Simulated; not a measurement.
# ε₂ of PtAs₂ by LDA, r²SCAN and PBEsol

Sperrylite (PtAs₂), space group Pa3̄ (No. 205); a = 5.966 Å. The same cell was run with LDA, r²SCAN and PBEsol on 4 × 4 × 4 k-points, for independent particles. The plot shows ε₂.

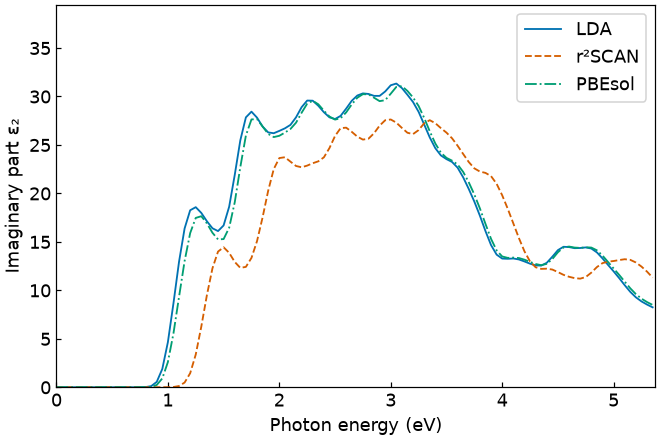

| functional | smallest vertical gap (eV) | ε∞ |
| --- | --- | --- |
| LDA | 0.99 | 27.22 |
| r²SCAN | 1.24 | 22.23 |
| PBEsol | 1.03 | 26.49 |

r²SCAN opens the widest vertical gap, 1.24 eV, 0.25 eV more than LDA, and has the lowest ε∞. Small bumps can be left over from the k-mesh. Local fields are left out. With LDA the smallest gap of all, 0.45 eV on the mesh, is indirect; the weak absorption that sets in there needs phonons and is missing here. These functionals as a rule give too small a gap, while the missing spin–orbit coupling, sizeable for Pt, as a rule widens it.

Values given without a source come from calculations.

What the underlying runs cost (SCF and optical response, As2Pt, 12 atoms, k-mesh 4×4×4, dense mesh 4×4×4), all on 8 threads of Arm Neoverse V1, shared host:

| level | cutoff | wall time |
| --- | --- | --- |
| r2SCAN | 500 eV | 1.9 min |
| LDA | 420 eV | 86 s |
| PBEsol | 420 eV | 86 s |
